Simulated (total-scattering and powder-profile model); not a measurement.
# G(r) of Ba₂VN₃ with X-rays and with neutrons

Ba₂VN₃ in the orthorhombic space group Cmce; a = 5.911 Å, b = 11.669 Å and c = 13.058 Å (computed by DFT). Both functions were computed from this structure, cut at Q = 25 Å⁻¹.

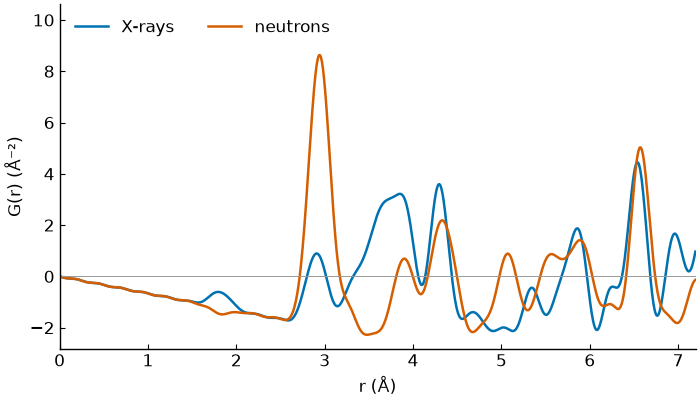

Every pair of atoms contributes at the same distance to both curves, but not with the same weight, since it counts by the product of what both atoms scatter. Ba–Ba pairs, nearest at 3.64 Å, have a weight of 4.64 with X-rays and 0.65 with neutrons (1 would be a pair of average scatterers). X-rays weigh atoms by their electrons (Ba 56, V 23 and N 7), neutrons by nuclear scattering lengths (Ba 5.1 fm, V −0.4 fm and N 9.4 fm). The structure is taken as given: this run doesn't tell whether it is the form that the compound takes at room conditions.
